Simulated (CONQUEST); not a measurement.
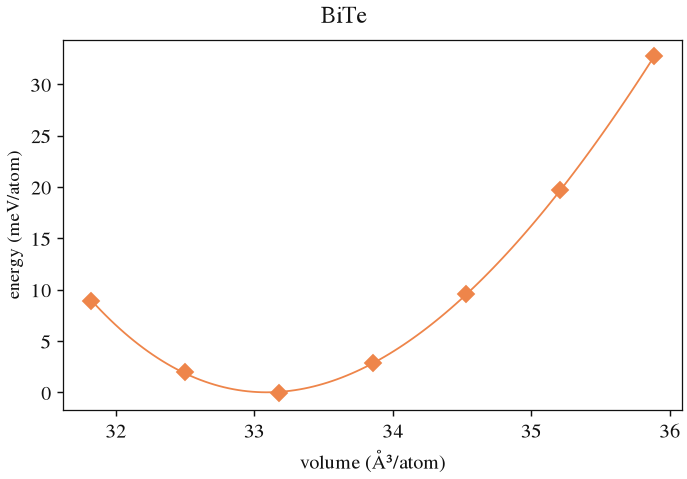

The figure shows the energy against volume for BiTe, space group Fm-3m (No. 225).

Structure:
```
CELL_PARAMETERS angstrom
4.57498 0.00000 0.00000
0.00000 4.57498 0.00000
0.00000 0.00000 6.47000
ATOMIC_POSITIONS crystal
Bi 0.00000 0.00000 0.00000
Bi 0.50000 0.50000 0.50000
Te 0.00000 0.00000 0.50000
Te 0.50000 0.50000 0.00000
```

Calculation (CONQUEST 1.3): DFT in numerical atomic orbitals with pseudopotentials, no spin polarisation; energies at scaled volumes of the given cell, shape and fractions fixed, counted from the fit's minimum, third-order Birch-Murnaghan fit. Level: PBEsol.

- k mesh: 6×6×4
- occupations: Fermi–Dirac
- smearing width: 0.05 eV
- potentials: PseudoDojo NC PBEsol
- program settings: basis DZP, grid points 48,48,64

From this curve and the settings, what does the calculation give for the pressure at the same points?

The pressure falls from 2.23 GPa at volume 31.82 Å³/atom to −3.44 GPa at 35.89 Å³/atom, and changes sign near 33.09 Å³/atom.

| volume (Å³/atom) | pressure (GPa) |
| --- | --- |
| 31.82 | 2.23 |
| 32.50 | 1.11 |
| 33.18 | −0.16 |
| 33.85 | −1.24 |
| 34.53 | −1.99 |
| 35.21 | −2.71 |
| 35.89 | −3.44 |

Note: spin-orbit coupling left out, heavy elements.

The PBEsol equation of state behind this took 7.5 min of wall time on one thread of Intel Xeon Platinum 8259CL (Skylake/Cascade Lake). The host was shared with other jobs, which can slow a run.
